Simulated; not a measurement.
# Geometry relaxation of CsZn₂ (part 1 of 2)

System: CsZn₂ (P6/mmm, 3 atoms in the cell).
Method: DFT PBEsol, scalar-relativistic, plane waves, PAW, no spin polarisation.

The structure was made by swapping elements on the sites of another compound; it need not be a known phase. It belongs to a series of runs on one base structure; here: Hg -> Zn, Na -> Cs on all its sites, cell and atoms relaxed. Figures and captions count atoms from 1; the log counts them from 0 in places.

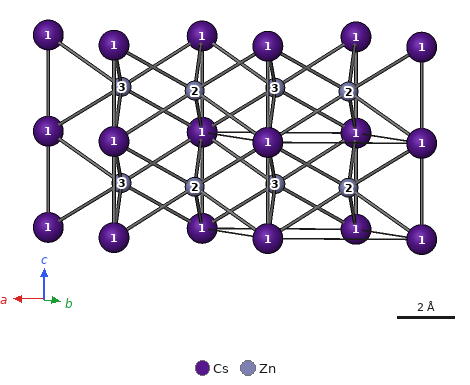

**Figure 1.** The input geometry (ball-and-stick view of the cell of the calculation, repeated 2 × 1 × 2, seen at an oblique angle; atoms are numbered from 1 in the order of the input). An atom can appear more than once, as a periodic image.

**Summary**

| quantity | value |
| --- | --- |
| outcome | converged |
| space group (tolerance 0.01 Å) | P6/mmm (191) |
| electrons treated | 33 |
| free energy | −12146.9532 eV |
| Fermi energy | 6.368 eV |
| gap on the k-point mesh | none (metallic) |
| pressure | −0.01 GPa |
| final volume | 96.35 Å³ |
| largest force (length of the vector) at the end | under 0.001 eV/Å |
| final cell | a = 4.443 Å, b = 4.443 Å, c = 5.636 Å, α = 90.00°, β = 90.00°, γ = 120.00° |
| hardware | 1 thread of Arm Neoverse V1, 24 GiB of memory available, shared host |
| wall time | 7.3 min |
| peak memory | 0.53 GiB |

**Input**
```yaml
crystal:
  lattice:
    - [5.5113400527, 0.0, 0.0]
    - [-2.7556700263, 4.7729604945, 0.0]
    - [0.0, 0.0, 3.443593567]
  atoms:
    - { symbol: Cs, position: [0.0, 0.0, 0.0] }
    - { symbol: Zn, position: [0.3333333333, 0.6666666667, 0.5] }
    - { symbol: Zn, position: [0.6666666667, 0.3333333333, 0.5] }
basis:
  ecutwfc: 420
kpoints:
  mp_grid: { grid: [12, 12, 12] }
hamiltonian:
  xc: pbesol
scf:
  occupations: { method: gaussian, width: 0.1 }
output:
  forces: true
  stress: true
  eigenvalues: true
  write_density: true
  write_potential: true
  elf: true
  volumetric_format: npy
relax:
  adjacent_minimum: "off"
  f_tol: 0.01
  max_steps: 60
  cell: { stress_tol: 0.1 }
```

Command:
```bash
dft run input.yaml --threads 1 --pin off --max-ram 2560MiB --backend cpu --events-out ev --progress --plain --runs-dir out
```

**Log**
```
Engine: dft, aarch64-unknown-linux-gnu
Pseudopotentials: kind: paw
Pseudopotential: Cs, paw, valence charge 9, recommended cutoff 420 eV (normal), Cs.paw
Pseudopotential: Zn, paw, valence charge 12, recommended cutoff 420 eV (normal), Zn.paw
Functional definition: PBEsol
  exchange = pbesol_x
  correlation = pbesol_c
Crystal: 3 atoms, lattice volume = 90.585 Å³
Basis set: ecut = 420 eV, 1757 PW (Γ), exchange–correlation on 80×80×48 points (8 copies of the dense FFT grid, shifted against one another)
Bands: 21, of which v1, the nominal top of the filled ones, is band 17 counted from 1 (16 counted from 0)
Symmetry: 24 space group operations
Space group: P6/mmm (ITA 191), of the structure as read, at distance tolerance 4.5e-5 Å
k-points: 133 of 1728
Non-local potential: Cs, projectors of the file, l = 0: 3, l = 1: 2, l = 2: 2, l = 3: 2
Non-local potential: Zn, projectors of the file, l = 0: 2, l = 1: 2, l = 2: 3, l = 3: 1
PAW form: soft (Blöchl's): semilocal exchange-correlation on the pseudo side does not see the compensation charge
PAW frozen core: Cs, regenerated for the run's functional, and the local potential with it (the file was generated under x = pbe(κ = 0.804, μ = 0.2195149727645171), c = pbe(β = 0.06672455060314922))
PAW frozen core: Zn, regenerated for the run's functional, and the local potential with it (the file was generated under x = pbe(κ = 0.804, μ = 0.2195149727645171), c = pbe(β = 0.06672455060314922))
PAW one-centre angular grid: Cs, 194 points (default); XC on 64 Gauss nodes
PAW one-centre angular grid: Zn, 590 points (default); XC on 64 Gauss nodes
Initial density: superposition of atomic densities (neutral atoms: chi_scale 0, normalization atom), corrected by the library's trained network
Initial wavefunctions: pseudopotential atomic-orbital guess
Functional: x = pbesol(κ = 0.804, μ = 0.12345679012345678), c = pbesol(β = 0.046)
SCF iter   1: F=—  HF=-12146.406009 eV  |F-HF|=—  |Δ(HF+E_count)|=         —  Δρ=1.46e-3  dr2=3.56e-3  ethr=1.77e-3  ⟨swp⟩=6.4  Hψ=13131  notcnv=0
preconditioner: auto → Kerker (q_TF=auto, 2.306 Å⁻¹)  [metal: Δε(μ)=0.009 eV  Ē_g=9.137 eV  σ=0.100 eV  W_gap=0.05  n_scr=26 (ndim 8)  ℏωp=21.7 eV  f_vac=0.000  D(μ)=2.92/eV (n_scr^D=26)]
SCF iter   2: F=—  HF=-12146.404701 eV  |F-HF|=—  |Δ(HF+E_count)|=   1.31e-3  Δρ=1.05e-3  dr2=1.85e-3  ethr=1.08e-5  ⟨swp⟩=2.4  Hψ=5991  notcnv=0
SCF iter   3: F=—  HF=-12146.404450 eV  |F-HF|=—  |Δ(HF+E_count)|=   2.51e-4  Δρ=6.04e-4  dr2=2.83e-4  ethr=5.61e-6  ⟨swp⟩=2.3  Hψ=4802  notcnv=0  defer=3
SCF iter   4: F=—  HF=-12146.404473 eV  |F-HF|=—  |Δ(HF+E_count)|=   2.27e-5  Δρ=3.76e-4  dr2=1.11e-4  ethr=8.57e-7  ⟨swp⟩=2.0  Hψ=4383  notcnv=0
SCF iter   5: F=—  HF=-12146.404399 eV  |F-HF|=—  |Δ(HF+E_count)|=   7.38e-5  Δρ=2.72e-4  dr2=5.03e-5  ethr=3.35e-7  ⟨swp⟩=2.0  Hψ=4460  notcnv=0  defer=3
SCF iter   6: F=—  HF=-12146.404388 eV  |F-HF|=—  |Δ(HF+E_count)|=   1.14e-5  Δρ=5.95e-5  dr2=4.00e-6  ethr=1.52e-7  ⟨swp⟩=2.0  Hψ=4331  notcnv=0  defer=3
SCF iter   7: F=—  HF=-12146.404387 eV  |F-HF|=—  |Δ(HF+E_count)|=   7.27e-7  Δρ=9.09e-6  dr2=1.84e-7  ethr=1.21e-8  ⟨swp⟩=2.0  Hψ=4755  notcnv=0  defer=3
SCF iter   8: F=-12146.404387 eV  HF=-12146.404387 eV  |F-HF|=1.12e-8  |Δ(HF+E_count)|=   8.74e-9  Δρ=2.69e-6  dr2=1.69e-8  ethr=3.03e-10  ⟨swp⟩=8.2  Hψ=18251  notcnv=0
SCF 1 converged in 8 iterations: F = -12146.404387 eV  dr2 = 1.69e-8
  greatest PAW one-centre occupation: 0.984 electrons in one spin orbital (limit 2), on the Zn atom at site 2 (counted from 0), in its partial waves of l = 2
relax step   1: F+E_penalty+E_count = -12146.40438686 eV  Δ(F+E_penalty+E_count) = +0.000e0 eV  max|allowed force component| = 8.018e-17 eV/Å  Δτ_max = 0.0000 Å  P = -0.570 GPa  Ω = 90.585 Å³  (8 SCF iters, dr2 threshold 1.00e-7 eV, accepted)
Crystal: 3 atoms, lattice volume = 89.347 Å³
Basis set: ecut = 420 eV, 1733 PW (Γ), exchange–correlation on 80×80×48 points (8 copies of the dense FFT grid, shifted against one another)
Initial density: handed on by an earlier stage of this run
Initial wavefunctions: those handed on with the density
iter 1 solved again at ethr=1.83e-6 eV; its pass at ethr=3.10e-3 eV (dr2=6.05e-4 eV) is discarded
SCF iter   1: F=—  HF=-12146.423070 eV  |F-HF|=—  |Δ(HF+E_count)|=         —  Δρ=9.07e-4  dr2=7.55e-4  ethr=1.83e-6  ⟨swp⟩=2.4  Hψ=17958  notcnv=0
preconditioner: auto → Kerker (q_TF=auto, 2.311 Å⁻¹)  [metal: Δε(μ)=0.008 eV  Ē_g=9.182 eV  σ=0.100 eV  W_gap=0.05  n_scr=26 (ndim 8)  ℏωp=21.9 eV  f_vac=0.000  D(μ)=3.28/eV (n_scr^D=26)]
SCF iter   2: F=—  HF=-12146.422923 eV  |F-HF|=—  |Δ(HF+E_count)|=   1.47e-4  Δρ=3.58e-4  dr2=1.65e-4  ethr=1.83e-6  ⟨swp⟩=2.0  Hψ=4123  notcnv=0
SCF iter   3: F=—  HF=-12146.422888 eV  |F-HF|=—  |Δ(HF+E_count)|=   3.53e-5  Δρ=2.70e-4  dr2=1.12e-4  ethr=4.99e-7  ⟨swp⟩=2.0  Hψ=4123  notcnv=0
SCF iter   4: F=—  HF=-12146.422867 eV  |F-HF|=—  |Δ(HF+E_count)|=   2.06e-5  Δρ=9.32e-5  dr2=1.03e-5  ethr=3.41e-7  ⟨swp⟩=2.0  Hψ=4484  notcnv=0
SCF iter   5: F=—  HF=-12146.422866 eV  |F-HF|=—  |Δ(HF+E_count)|=   1.55e-6  Δρ=1.84e-5  dr2=7.11e-7  ethr=3.12e-8  ⟨swp⟩=2.7  Hψ=4900  notcnv=0
SCF iter   6: F=-12146.422866 eV  HF=-12146.422866 eV  |F-HF|=5.67e-8  |Δ(HF+E_count)|=   5.22e-8  Δρ=8.32e-6  dr2=1.01e-7  ethr=9.09e-10  ⟨swp⟩=9.6  Hψ=22151  notcnv=0
SCF 2 converged in 6 iterations: F = -12146.422866 eV  dr2 = 1.01e-7
relax step   2: F+E_penalty+E_count = -12146.42286575 eV  Δ(F+E_penalty+E_count) = -1.848e-2 eV  max|allowed force component| = 1.079e-16 eV/Å  Δτ_max = 0.0000 Å  P = -0.393 GPa  Ω = 89.347 Å³  energy of the carried Pulay correction = +1.511e-4 eV  (6 SCF iters, dr2 threshold 3.00e-7 eV, accepted)
[... from here on the SCF iterations and repeated set-up lines of each step are left out, up to the last step ...]
SCF 3 converged in 7 iterations: F = -12146.483111 eV  dr2 = 6.59e-8
relax step   3: F+E_penalty+E_count = -12146.48311141 eV  Δ(F+E_penalty+E_count) = -6.025e-2 eV  max|allowed force component| = 1.172e-16 eV/Å  Δτ_max = 0.0000 Å  P = +0.412 GPa  Ω = 86.094 Å³  energy of the carried Pulay correction = +5.458e-4 eV  (7 SCF iters, dr2 threshold 3.00e-7 eV, accepted)
SCF 4 converged in 6 iterations: F = -12146.528253 eV  dr2 = 6.37e-8
relax step   4: F+E_penalty+E_count = -12146.52825264 eV  Δ(F+E_penalty+E_count) = -4.514e-2 eV  max|allowed force component| = 6.785e-17 eV/Å  Δτ_max = 0.0000 Å  P = +0.584 GPa  Ω = 86.606 Å³  energy of the carried Pulay correction = +4.487e-4 eV  (6 SCF iters, dr2 threshold 3.00e-7 eV, accepted)
SCF 5 converged in 6 iterations: F = -12146.574401 eV  dr2 = 5.42e-8
relax step   5: F+E_penalty+E_count = -12146.57440072 eV  Δ(F+E_penalty+E_count) = -4.615e-2 eV  max|allowed force component| = 1.419e-16 eV/Å  Δτ_max = 0.0000 Å  P = +0.613 GPa  Ω = 87.142 Å³  energy of the carried Pulay correction = +3.483e-4 eV  (6 SCF iters, dr2 threshold 3.00e-7 eV, accepted)
SCF 6 converged in 6 iterations: F = -12146.611198 eV  dr2 = 3.88e-8
relax step   6: F+E_penalty+E_count = -12146.61119755 eV  Δ(F+E_penalty+E_count) = -3.680e-2 eV  max|allowed force component| = 1.110e-16 eV/Å  Δτ_max = 0.0000 Å  P = +0.245 GPa  Ω = 88.586 Å³  energy of the carried Pulay correction = +1.294e-4 eV  (6 SCF iters, dr2 threshold 3.00e-7 eV, accepted)
SCF 7 converged in 6 iterations: F = -12146.628631 eV  dr2 = 1.44e-7
relax step   7: F+E_penalty+E_count = -12146.62863134 eV  Δ(F+E_penalty+E_count) = -1.743e-2 eV  max|allowed force component| = 2.035e-16 eV/Å  Δτ_max = 0.0000 Å  P = -0.004 GPa  Ω = 88.410 Å³  energy of the carried Pulay correction = +1.208e-4 eV  (6 SCF iters, dr2 threshold 3.00e-7 eV, accepted)
SCF 8 converged in 8 iterations: F = -12146.628766 eV  dr2 = 3.06e-11
relax step   8: F+E_penalty+E_count = -12146.62876617 eV  Δ(F+E_penalty+E_count) = -1.348e-4 eV  max|allowed force component| = 1.850e-16 eV/Å  Δτ_max = 0.0000 Å  P = +0.062 GPa  Ω = 87.949 Å³  energy of the carried Pulay correction = +1.775e-4 eV  (8 SCF iters, accepted)
SCF 9 converged in 10 iterations: F = -12146.689223 eV  dr2 = 1.51e-11
relax step   9: F+E_penalty+E_count = -12146.68922251 eV  Δ(F+E_penalty+E_count) = -6.046e-2 eV  max|allowed force component| = 1.419e-16 eV/Å  Δτ_max = 0.0000 Å  P = +0.967 GPa  Ω = 87.949 Å³  stress off target by 2.56e0 GPa  SCF on the basis re-selected at this cell (its energy is not comparable with the rows above)  (10 SCF iters)
SCF 10 converged in 6 iterations: F = -12146.741597 eV  dr2 = 7.35e-8
relax step  10: F+E_penalty+E_count = -12146.74159667 eV  Δ(F+E_penalty+E_count) = -5.237e-2 eV  max|allowed force component| = 1.234e-16 eV/Å  Δτ_max = 0.0000 Å  P = +0.646 GPa  Ω = 89.949 Å³  energy of the carried Pulay correction = -2.459e-4 eV  (6 SCF iters, dr2 threshold 3.00e-7 eV, accepted)
SCF 11 converged in 6 iterations: F = -12146.790264 eV  dr2 = 4.69e-8
relax step  11: F+E_penalty+E_count = -12146.79026439 eV  Δ(F+E_penalty+E_count) = -4.867e-2 eV  max|allowed force component| = 1.480e-16 eV/Å  Δτ_max = 0.0000 Å  P = +0.546 GPa  Ω = 90.821 Å³  energy of the carried Pulay correction = -3.264e-4 eV  (6 SCF iters, dr2 threshold 3.00e-7 eV, accepted)
SCF 12 converged in 6 iterations: F = -12146.832511 eV  dr2 = 5.39e-8
relax step  12: F+E_penalty+E_count = -12146.83251072 eV  Δ(F+E_penalty+E_count) = -4.225e-2 eV  max|allowed force component| = 2.899e-16 eV/Å  Δτ_max = 0.0000 Å  P = +0.494 GPa  Ω = 91.505 Å³  energy of the carried Pulay correction = -3.774e-4 eV  (6 SCF iters, dr2 threshold 3.00e-7 eV, accepted)
SCF 13 converged in 6 iterations: F = -12146.865727 eV  dr2 = 5.21e-8
relax step  13: F+E_penalty+E_count = -12146.86572697 eV  Δ(F+E_penalty+E_count) = -3.322e-2 eV  max|allowed force component| = 1.727e-16 eV/Å  Δτ_max = 0.0000 Å  P = +0.241 GPa  Ω = 92.862 Å³  energy of the carried Pulay correction = -5.207e-4 eV  (6 SCF iters, dr2 threshold 3.00e-7 eV, accepted)
SCF 14 converged in 6 iterations: F = -12146.889825 eV  dr2 = 2.81e-7
relax step  14: F+E_penalty+E_count = -12146.88982538 eV  Δ(F+E_penalty+E_count) = -2.410e-2 eV  max|allowed force component| = 1.419e-16 eV/Å  Δτ_max = 0.0000 Å  P = +0.133 GPa  Ω = 92.827 Å³  energy of the carried Pulay correction = -4.683e-4 eV  (6 SCF iters, dr2 threshold 3.00e-7 eV, accepted)
SCF 15 converged in 6 iterations: F = -12146.893654 eV  dr2 = 1.36e-7
relax step  15: F+E_penalty+E_count = -12146.89365431 eV  Δ(F+E_penalty+E_count) = -3.829e-3 eV  max|allowed force component| = 2.837e-16 eV/Å  Δτ_max = 0.0000 Å  P = +0.005 GPa  Ω = 92.525 Å³  energy of the carried Pulay correction = -3.782e-4 eV  (6 SCF iters, dr2 threshold 3.00e-7 eV, accepted)
SCF 16 converged in 6 iterations: F = -12146.895697 eV  dr2 = 3.63e-8
relax step  16: F+E_penalty+E_count = -12146.89569683 eV  Δ(F+E_penalty+E_count) = -2.043e-3 eV  max|allowed force component| = 1.850e-16 eV/Å  Δτ_max = 0.0000 Å  P = -0.029 GPa  Ω = 93.002 Å³  energy of the carried Pulay correction = -4.633e-4 eV  (6 SCF iters, dr2 threshold 3.00e-7 eV, accepted)
SCF 17 converged in 10 iterations: F = -12146.926641 eV  dr2 = 3.74e-11
relax step  17: F+E_penalty+E_count = -12146.92664103 eV  Δ(F+E_penalty+E_count) = -3.094e-2 eV  max|allowed force component| = 2.591e-16 eV/Å  Δτ_max = 0.0000 Å  P = +0.470 GPa  Ω = 93.002 Å³  stress off target by 1.41e0 GPa  SCF on the basis re-selected at this cell (its energy is not comparable with the rows above)  (10 SCF iters)
SCF 18 converged in 6 iterations: F = -12146.944792 eV  dr2 = 1.34e-7
relax step  18: F+E_penalty+E_count = -12146.94479215 eV  Δ(F+E_penalty+E_count) = -1.815e-2 eV  max|allowed force component| = 2.344e-16 eV/Å  Δτ_max = 0.0000 Å  P = +0.286 GPa  Ω = 94.279 Å³  energy of the carried Pulay correction = -1.613e-4 eV  (6 SCF iters, dr2 threshold 3.00e-7 eV, accepted)
SCF 19 converged in 6 iterations: F = -12146.952551 eV  dr2 = 7.17e-8
relax step  19: F+E_penalty+E_count = -12146.95255137 eV  Δ(F+E_penalty+E_count) = -7.759e-3 eV  max|allowed force component| = 1.110e-16 eV/Å  Δτ_max = 0.0000 Å  P = +0.066 GPa  Ω = 95.906 Å³  energy of the carried Pulay correction = -3.939e-4 eV  (6 SCF iters, dr2 threshold 3.00e-7 eV, accepted)
SCF 20 converged in 6 iterations: F = -12146.952604 eV  dr2 = 5.49e-9
relax step  20: F+E_penalty+E_count = -12146.95260362 eV  Δ(F+E_penalty+E_count) = -5.225e-5 eV  max|allowed force component| = 1.480e-16 eV/Å  Δτ_max = 0.0000 Å  P = -0.010 GPa  Ω = 96.349 Å³  energy of the carried Pulay correction = -4.644e-4 eV  (6 SCF iters, dr2 threshold 2.86e-8 eV, accepted)
Basis set: ecut = 420 eV, 1885 PW (Γ), exchange–correlation on 60×60×80 points (8 copies of the dense FFT grid, shifted against one another)
iter 1 solved again at ethr=2.95e-6 eV; its pass at ethr=3.10e-3 eV (dr2=9.74e-4 eV) is discarded
SCF iter   1: F=—  HF=-12146.951165 eV  |F-HF|=—  |Δ(HF+E_count)|=         —  Δρ=4.84e-4  dr2=9.78e-6  ethr=2.95e-6  ⟨swp⟩=2.1  Hψ=19019  notcnv=0
eigensolver tolerance schedule: the retry pair's looser diagonalisation over-reported the residual by 98.60 of it (diagonalisation noise at 0.10 of the residual, at the tolerance the schedule requests for it); recorded, not acted on — ethr = c·dr2/N_el stays at c = 1.0e-1
preconditioner: auto → Kerker (q_TF=auto, 2.282 Å⁻¹)  [metal: Δε(μ)=0.037 eV  Ē_g=9.303 eV  σ=0.100 eV  W_gap=0.20  n_scr=22 (ndim 8)  ℏωp=21.1 eV  f_vac=0.001  D(μ)=1.36/eV (n_scr^D=2)]
SCF iter   2: F=—  HF=-12146.952728 eV  |F-HF|=—  |Δ(HF+E_count)|=   1.56e-3  Δρ=2.45e-4  dr2=1.49e-6  ethr=2.96e-8  ⟨swp⟩=2.0  Hψ=4938  notcnv=0
SCF iter   3: F=—  HF=-12146.953148 eV  |F-HF|=—  |Δ(HF+E_count)|=   4.20e-4  Δρ=4.08e-5  dr2=1.58e-7  ethr=4.53e-9  ⟨swp⟩=2.0  Hψ=4876  notcnv=0
SCF iter   4: F=—  HF=-12146.953157 eV  |F-HF|=—  |Δ(HF+E_count)|=   8.96e-6  Δρ=1.84e-5  dr2=9.14e-8  ethr=4.80e-10  ⟨swp⟩=2.0  Hψ=4433  notcnv=0
SCF iter   5: F=—  HF=-12146.953158 eV  |F-HF|=—  |Δ(HF+E_count)|=   1.45e-6  Δρ=2.99e-6  dr2=2.61e-8  ethr=2.77e-10  ⟨swp⟩=2.0  Hψ=4123  notcnv=0
SCF iter   6: F=—  HF=-12146.953159 eV  |F-HF|=—  |Δ(HF+E_count)|=   1.93e-8  Δρ=1.14e-6  dr2=5.57e-9  ethr=7.90e-11  ⟨swp⟩=1.7  Hψ=2911  notcnv=0
SCF iter   7: F=—  HF=-12146.953159 eV  |F-HF|=—  |Δ(HF+E_count)|=   1.36e-9  Δρ=8.72e-7  dr2=3.71e-9  ethr=1.69e-11  ⟨swp⟩=1.1  Hψ=2800  notcnv=0
SCF iter   8: F=—  HF=-12146.953159 eV  |F-HF|=—  |Δ(HF+E_count)|=  2.07e-10  Δρ=3.08e-7  dr2=4.59e-10  ethr=1.12e-11  ⟨swp⟩=2.0  Hψ=3060  notcnv=0
SCF iter   9: F=-12146.953159 eV  HF=-12146.953159 eV  |F-HF|=3.64e-12  |Δ(HF+E_count)|=  1.46e-11  Δρ=3.30e-8  dr2=1.28e-12  ethr=1.00e-12  ⟨swp⟩=6.0  Hψ=13337  notcnv=0
SCF 21 converged in 9 iterations: F = -12146.953159 eV  dr2 = 1.28e-12
relax step  21: F+E_penalty+E_count = -12146.95315851 eV  Δ(F+E_penalty+E_count) = -5.549e-4 eV  max|allowed force component| = 1.850e-16 eV/Å  Δτ_max = 0.0000 Å  P = -0.010 GPa  Ω = 96.349 Å³  stress off target by 1.87e-2 GPa  SCF on the basis re-selected at this cell (its energy is not comparable with the rows above)  (9 SCF iters)
```

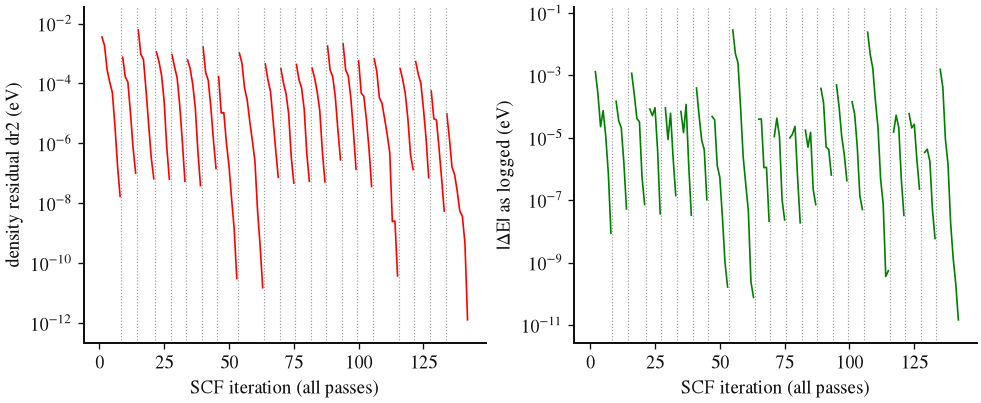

**Figure 2.** Convergence of the self-consistent field: density residual dr2 and size of the energy change against the SCF iteration. The dotted lines part the SCF passes of the relaxation: geometry steps, rejected trials and re-solves on a re-selected basis. The 21 passes take 6 to 10 iterations each, 142 in all.

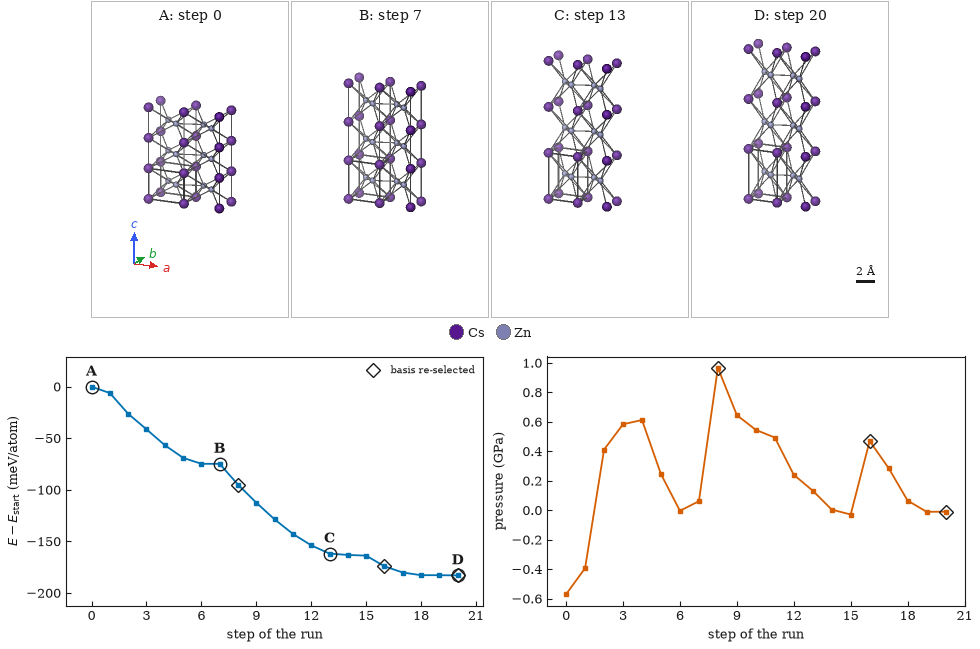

**Figure 3.** Frames of the relaxation (ball-and-stick view of the cell of the calculation, repeated 2 × 1 × 3, seen slightly off an axis) above the curves, on which the letters mark them (the first geometry is step 0 here and step 1 in the log).
